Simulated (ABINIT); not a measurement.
## GaN (F-43m): changed settings of a GW run in ABINIT

A base run on GaN (F-43m), then changed inputs.

Calculated with ABINIT 10.8.3; PBE and many-body steps on it, plane waves.

## Step 1: Starting point

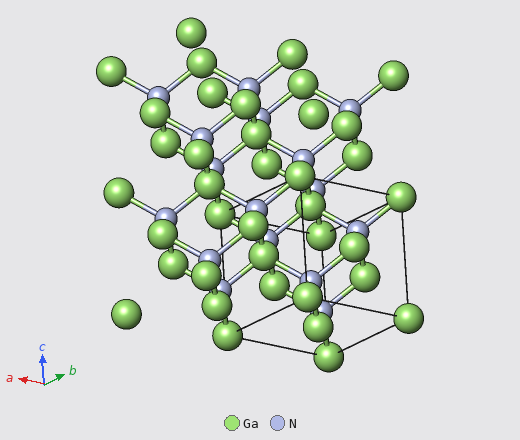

The cell as given, from a free direction (gallium green, nitrogen light blue). 2×1×2 cells are drawn. This picture shows the conventional cell, with its axes. Bonds to atoms that aren't drawn are left out. Some periodic images of atoms are drawn too.

The cell and positions are those that the Materials Project relaxed with its own functionals (PBE, PBE+U or r2SCAN), kept fixed. This is not the form that GaN usually takes at ambient conditions.

## Step 2: Screening, 6×6×6 mesh, 99 bands, screening to 217.7 eV

This step: ABINIT 10.8.3; RPA screening on PBE, plane waves, norm-conserving pseudopotentials.

The RPA dielectric matrix is built and inverted for each q.

run.abi reads:

```
acell 3*1.0 Angstrom
rprim 
  0.000000000000 2.253500607500 2.253500607500
  2.253500607500 0.000000000000 2.253500607500
  2.253500607500 2.253500607500 0.000000000000
ntypat 2
znucl 31 7
natom 2
typat 1 2
xred 
  0.000000000000 0.000000000000 0.000000000000
  0.750000000000 0.750000000000 0.750000000000
pp_dirpath "pseudos"
pseudos "Ga.upf, N.upf"
ecut 45
ngkpt 6 6 6
nshiftk 1
shiftk 0 0 0
kptopt 1
chksymbreak 0
istwfk *1
occopt 1
irdwfk 1
optdriver 3
nband 99
ecuteps 8
inclvkb 2
awtr 1
symchi 1
indata_prefix "in"
outdata_prefix "out"
tmpdata_prefix "tmp"
```

The run is started by

```sh
OMP_NUM_THREADS=1 mpirun -n 4 abinit run.abi > log
```

Log:

```text
.Version 10.8.3 of ABINIT. v10.8.2 released Aug 2026.

 Symmetries : space group F-4 3 m (#216); Bravais cF (face-center cubic)
[... echo of the input left out ...]
== DATASET  1 ==================================================================
-   mpi_nproc: 4, omp_nthreads: 1 (-1 if OMP is not activated)

--- !DatasetInfo
iteration_state: {dtset: 1, }
dimensions: {natom: 2, nkpt: 16, mband: 99, nsppol: 1, nspinor: 1, nspden: 1, mpw: 2252, }
cutoff_energies: {ecut:  45.0, pawecutdg:  -1.0, }
electrons: {nelect:   2.60000000E+01, charge:   0.00000000E+00, occopt:   1.00000000E+00, tsmear:   1.00000000E-02, }

 SCREENING: Calculation of the susceptibility and dielectric matrices

 Based on a program developped by R.W. Godby, V. Olevano, G. Onida, and L. Reining.
 Incorporated in ABINIT by V. Olevano, G.-M. Rignanese, and M. Torrent.
.Using double precision arithmetic ; gwpc =  8

[... cell and pseudopotentials left out ...]
--------------------------------------------------------------------------------

 ==== K-mesh for the wavefunctions ====
 Number of points in the irreducible wedge :    16
[... list of points left out ...]
 Together with 24 symmetry operations and time-reversal symmetry
 yields   216 points in the full Brillouin Zone.

 ==== Q-mesh for the screening function ====
 Number of points in the irreducible wedge :    16
[... list of points left out ...]
 Together with 24 symmetry operations and time-reversal symmetry
 yields   216 points in the full Brillouin Zone.

 setmesh: FFT mesh size selected  =    25x   25x   25
          total number of points  =        15625

 vcoul_init : cutoff-mode = AUXILIARY_FUNCTION
 q-points for optical limit:   1
     1)      0.000010    0.000020    0.000030

- screening: taking advantage of time-reversal symmetry
- Maximum band index for partially occupied states nbvw = 13
- Remaining bands to be divided among processors   nbcw = 86
- Number of bands treated by each node ~21

 Number of electrons calculated from density =   26.0000; Expected =   26.0000
 average of density, n =  0.168335
 r_s =    1.1235
 omega_plasma =   39.5770 [eV]

 calculating chi0 at frequencies [eV] :
  1    0.000000E+00    0.000000E+00
  2    0.000000E+00    3.957696E+01

--------------------------------------------------------------------------------
  q-point number  1        q = ( 0.000000, 0.000000, 0.000000) [r.l.u.]
--------------------------------------------------------------------------------
[... chi0 elements left out ...]
 For q-point:  0.000010 0.000020 0.000030
  dielectric constant =   6.4058
  dielectric constant without local fields =   6.8707

  Average fulfillment of the sum rule on Im[epsilon] for q-point    1 :     50.64  [%]
[... wings left out ...]
  q-point number  2        q = ( 0.166667, 0.000000, 0.000000) [r.l.u.]
--------------------------------------------------------------------------------
[... chi0 elements left out ...]
  Average fulfillment of the sum rule on Im[epsilon] for q-point    2 :     63.01  [%]

 [... 14 further q-points ...]
```

Elapsed: 47 s, on 4 MPI ranks of AMD EPYC 9R45, shared host; peak memory 0.98 GiB.

This step gave:

```
ε∞ with local fields, on this mesh, along the program's q direction : 6.406
the same without local fields                                       : 6.871
plasma frequency                                                    : 39.58 eV
plane waves in the screening matrix                                 : 169
```

Local fields lower ε∞ by 7 %.

## Step 3: Base

The self-energy is evaluated for the states that the input lists, and the levels follow from it, in one-shot runs by the linearised quasiparticle equation.

This step: G0W0 on PBE, plane waves, norm-conserving pseudopotentials.

Changes to run.abi since step 2:

```diff
@@ -23,8 +23,15 @@
 irdwfk 1
-optdriver 3
+optdriver 4
 nband 99
+gwcalctyp 0
+ecutsigx 45
+symsigma 1
+nkptgw 1
+kptgw 
+  0.0000000000 0.0000000000 0.0000000000
+bdgw 
+  11 17
 ecuteps 8
-inclvkb 2
-awtr 1
-symchi 1
+irdscr 1
+ppmodel 1
 indata_prefix "in"
```

Log:

```text
.Version 10.8.3 of ABINIT. v10.8.2 released Aug 2026.

 Symmetries : space group F-4 3 m (#216); Bravais cF (face-center cubic)
[... echo of the input left out ...]
== DATASET  1 ==================================================================
-   mpi_nproc: 4, omp_nthreads: 1 (-1 if OMP is not activated)

--- !DatasetInfo
iteration_state: {dtset: 1, }
dimensions: {natom: 2, nkpt: 16, mband: 99, nsppol: 1, nspinor: 1, nspden: 1, mpw: 2252, }
cutoff_energies: {ecut:  45.0, pawecutdg:  -1.0, }
electrons: {nelect:   2.60000000E+01, charge:   0.00000000E+00, occopt:   1.00000000E+00, tsmear:   1.00000000E-02, }

 SIGMA: Calculation of the GW corrections

 Based on a program developped by R.W. Godby, V. Olevano, G. Onida, and L. Reining.
 Incorporated in ABINIT by V. Olevano, G.-M. Rignanese, and M. Torrent.
.Using double precision arithmetic ; gwpc =  8

[... cell and pseudopotentials left out ...]
--------------------------------------------------------------------------------

 ==== K-mesh for the wavefunctions ====
 Number of points in the irreducible wedge :    16
[... list of points left out ...]
 Together with 24 symmetry operations and time-reversal symmetry
 yields   216 points in the full Brillouin Zone.

 ==== Q-mesh for screening function ====
 Number of points in the irreducible wedge :    16
[... list of points left out ...]
 Together with 24 symmetry operations and time-reversal symmetry
 yields   216 points in the full Brillouin Zone.

 vcoul_init : cutoff-mode = AUXILIARY_FUNCTION
 q-points for optical limit:   1
     1)      0.000010    0.000020    0.000030
 setmesh: FFT mesh size selected  =    40x   40x   40
          total number of points  =        64000

 Number of electrons calculated from density =   26.0000; Expected =   26.0000
 average of density, n =  0.168335
 r_s =    1.1235
 omega_plasma =   39.5770 [eV]

 === KS Band Gaps ===
  >>>> For spin  1
   Minimum direct gap =   1.7479 [eV], located at k-point      :   0.0000  0.0000  0.0000
   Fundamental gap    =   1.7479 [eV], Top of valence bands at :   0.0000  0.0000  0.0000
                                       Bottom of conduction at :   0.0000  0.0000  0.0000
 SIGMA fundamental parameters:
 PLASMON POLE MODEL  1
 number of plane-waves for SigmaX                 2229
 number of plane-waves for SigmaC and W            169
 number of plane-waves for wavefunctions          2229
 number of bands                                    99
 number of independent spin polarizations            1
 number of spinorial components                      1
 number of k-points in IBZ                          16
 number of q-points in IBZ                          16
 number of symmetry operations                      24
 number of k-points in BZ                          216
 number of q-points in BZ                          216
 number of frequencies for dSigma/dE                 9
 frequency step for dSigma/dE [eV]                0.25
 number of omega for Sigma on real axis              0
 max omega for Sigma on real axis  [eV]           0.00
 zcut for avoiding poles [eV]                     0.10

 EPSILON^-1 parameters (SCR file):
 dimension of the eps^-1 matrix on file            169
 dimension of the eps^-1 matrix used               169
 number of plane-waves for wavefunctions          2229
 number of bands                                    99
 number of q-points in IBZ                          16
 number of frequencies                               2
 number of real frequencies                          1
 number of imag frequencies                          1

 matrix elements of self-energy operator (all in [eV])

 Perturbative Calculation

--- !SelfEnergy_ee
iteration_state: {dtset: 1, }
kpoint     : [   0.000,    0.000,    0.000, ]
spin       : 1
KS_gap     :    1.748
QP_gap     :    2.581
Delta_QP_KS:    0.833
data: !SigmaeeData |
     Band     E0 <VxcDFT>   SigX SigC(E0)      Z dSigC/dE  Sig(E)    E-E0       E
       11   6.863 -19.085 -22.547   2.844   0.795  -0.259 -19.576  -0.491   6.371
       12   6.863 -19.085 -22.547   2.844   0.795  -0.259 -19.576  -0.491   6.371
       13   6.863 -19.085 -22.547   2.844   0.795  -0.259 -19.576  -0.491   6.371
       14   8.611 -14.162 -10.109  -3.638   0.823  -0.215 -13.821   0.342   8.952
       15  17.222 -13.047  -7.024  -5.131   0.841  -0.189 -12.297   0.750  17.972
       16  17.222 -13.047  -7.024  -5.131   0.841  -0.189 -12.297   0.750  17.972
       17  17.222 -13.047  -7.024  -5.131   0.841  -0.189 -12.297   0.750  17.972

== END DATASET(S) ==============================================================
================================================================================

 -outvars: echo values of variables after computation  --------
           etotal      0.0000000000E+00
            nband          99
             nkpt          16
          spgroup         216
 [... the other variables as echoed above ...]

 Calculation completed.
```

Elapsed: 5 s, on 4 MPI ranks; peak memory 0.69 GiB.

Numbers from this step:

```
G0W0 gap on the points computed              : 2.581 eV
starting gap on the mesh                     : 1.748 eV
k of the valence top                         : 0, 0, 0
k of the conduction bottom                   : 0, 0, 0
Z at the valence top                         : 0.795
Z at the conduction bottom                   : 0.823
least direct G0W0 gap on the computed points : 2.581 eV
```

The gap on the mesh goes from 1.75 eV to 2.58 eV, a correction of +0.83 eV.

## Step 4: Scissors in G

Changes to run.abi since step 3:

```diff
@@ -36,2 +36,3 @@
 ppmodel 1
+mbpt_sciss 0.5 eV
 indata_prefix "in"
```

Log:

```text
.Version 10.8.3 of ABINIT. v10.8.2 released Aug 2026.

 Symmetries : space group F-4 3 m (#216); Bravais cF (face-center cubic)
[... echo of the input left out ...]
== DATASET  1 ==================================================================
-   mpi_nproc: 4, omp_nthreads: 1 (-1 if OMP is not activated)

--- !DatasetInfo
iteration_state: {dtset: 1, }
dimensions: {natom: 2, nkpt: 16, mband: 99, nsppol: 1, nspinor: 1, nspden: 1, mpw: 2252, }
cutoff_energies: {ecut:  45.0, pawecutdg:  -1.0, }
electrons: {nelect:   2.60000000E+01, charge:   0.00000000E+00, occopt:   1.00000000E+00, tsmear:   1.00000000E-02, }

 SIGMA: Calculation of the GW corrections

 Based on a program developped by R.W. Godby, V. Olevano, G. Onida, and L. Reining.
 Incorporated in ABINIT by V. Olevano, G.-M. Rignanese, and M. Torrent.
.Using double precision arithmetic ; gwpc =  8

[... cell and pseudopotentials left out ...]
--------------------------------------------------------------------------------

 ==== K-mesh for the wavefunctions ====
 Number of points in the irreducible wedge :    16
[... list of points left out ...]
 Together with 24 symmetry operations and time-reversal symmetry
 yields   216 points in the full Brillouin Zone.

 ==== Q-mesh for screening function ====
 Number of points in the irreducible wedge :    16
[... list of points left out ...]
 Together with 24 symmetry operations and time-reversal symmetry
 yields   216 points in the full Brillouin Zone.

 vcoul_init : cutoff-mode = AUXILIARY_FUNCTION
 q-points for optical limit:   1
     1)      0.000010    0.000020    0.000030
 setmesh: FFT mesh size selected  =    40x   40x   40
          total number of points  =        64000

 Number of electrons calculated from density =   26.0000; Expected =   26.0000
[...]
number of frequencies for dSigma/dE                 9
 frequency step for dSigma/dE [eV]                0.25
 number of omega for Sigma on real axis              0
 max omega for Sigma on real axis  [eV]           0.00
 zcut for avoiding poles [eV]                     0.10
 scissor energy [eV]                              0.50

 EPSILON^-1 parameters (SCR file):
 dimension of the eps^-1 matrix on file            169
 dimension of the eps^-1 matrix used               169
 number of plane-waves for wavefunctions          2229
 number of bands                                    99
 number of q-points in IBZ                          16
 number of frequencies                               2
 number of real frequencies                          1
 number of imag frequencies                          1

 matrix elements of self-energy operator (all in [eV])

 Perturbative Calculation

--- !SelfEnergy_ee
iteration_state: {dtset: 1, }
kpoint     : [   0.000,    0.000,    0.000, ]
spin       : 1
KS_gap     :    1.748
QP_gap     :    2.625
Delta_QP_KS:    0.877
data: !SigmaeeData |
     Band     E0 <VxcDFT>   SigX SigC(E0)      Z dSigC/dE  Sig(E)    E-E0       E
       11   6.863 -19.085 -22.547   2.874   0.795  -0.257 -19.553  -0.468   6.395
       12   6.863 -19.085 -22.547   2.874   0.795  -0.257 -19.553  -0.468   6.395
       13   6.863 -19.085 -22.547   2.874   0.795  -0.257 -19.553  -0.468   6.395
       14   8.611 -14.162 -10.109  -3.664   0.824  -0.214 -13.754   0.409   9.019
       15  17.222 -13.047  -7.024  -5.139   0.842  -0.188 -12.225   0.822  18.044
       16  17.222 -13.047  -7.024  -5.139   0.842  -0.188 -12.225   0.822  18.044
       17  17.222 -13.047  -7.024  -5.139   0.842  -0.188 -12.225   0.822  18.044

== END DATASET(S) ==============================================================
================================================================================

 -outvars: echo values of variables after computation  --------
           etotal      0.0000000000E+00
            nband          99
             nkpt          16
          spgroup         216
 [... the other variables as echoed above ...]

 Calculation completed.
```

The job ended after 4.9 s (4 MPI ranks; peak memory 0.69 GiB; 19 s of CPU time).

Numbers from this step:

- G0W0 gap on the points computed: 2.624 eV
- starting gap on the mesh: 1.748 eV
- k of the valence top: 0, 0, 0
- k of the conduction bottom: 0, 0, 0
- Z at the valence top: 0.795
- Z at the conduction bottom: 0.824
- least direct G0W0 gap on the computed points: 2.624 eV

## Step 5: No symmetry in the self-energy

Changes to run.abi since step 4:

```diff
@@ -27,3 +27,3 @@
 ecutsigx 45
-symsigma 1
+symsigma 0
 nkptgw 1
@@ -36,3 +36,2 @@
 ppmodel 1
-mbpt_sciss 0.5 eV
 indata_prefix "in"
```

Log:

```text
.Version 10.8.3 of ABINIT. v10.8.2 released Aug 2026.

 Symmetries : space group F-4 3 m (#216); Bravais cF (face-center cubic)
[... echo of the input left out ...]
== DATASET  1 ==================================================================
-   mpi_nproc: 4, omp_nthreads: 1 (-1 if OMP is not activated)

--- !DatasetInfo
iteration_state: {dtset: 1, }
dimensions: {natom: 2, nkpt: 16, mband: 99, nsppol: 1, nspinor: 1, nspden: 1, mpw: 2252, }
cutoff_energies: {ecut:  45.0, pawecutdg:  -1.0, }
[...]
15  17.222 -13.047  -7.024  -5.131   0.841  -0.189 -12.297   0.750  17.972
       16  17.222 -13.047  -7.024  -5.131   0.841  -0.189 -12.297   0.750  17.972
       17  17.222 -13.047  -7.024  -5.131   0.841  -0.189 -12.297   0.750  17.971

== END DATASET(S) ==============================================================
================================================================================

 -outvars: echo values of variables after computation  --------
           etotal      0.0000000000E+00
            nband          99
             nkpt          16
          spgroup         216
 [... the other variables as echoed above ...]

 Calculation completed.
```

Elapsed: 40 s, on 4 MPI ranks; peak memory 0.95 GiB.

This step gave:

```
G0W0 gap on the points computed              : 2.581 eV
starting gap on the mesh                     : 1.748 eV
k of the valence top                         : 0, 0, 0
k of the conduction bottom                   : 0, 0, 0
least direct G0W0 gap on the computed points : 2.581 eV
```

Against G0W0 in ABINIT (6×6×6 mesh, 99 bands, screening to 217.7 eV, Godby-Needs plasmon pole), the gap moves by +0.000 eV.

[end of part 1 of 3]

[Paths, hosts, dates, memory and timing lines, banners, echoed tables and standing remarks are left out of the program output.]

[Logs are printed without paths, hosts, clocks, repeated set-up lines and the standing remarks that a program may print on its own settings, such as how far it seeks lower states.]

[Runs of the session that timed out or met a known fault of the program may be left out.]

[Hosts, paths, dates, database ids (printed as entryN), source tags and the programs' standing remarks are cut or masked in the printed files.]

[G0W0 gaps are taken among the corrected bands and points alone; a level outside them can change the order at an edge.]

[Where the unnamed code stands beside ABINIT at settings called matched, ABINIT's density can come from a denser mesh and the files from another edition; pairs whose starting gaps differed by over 0.03 eV were left out, so agreement reads better than it is.]
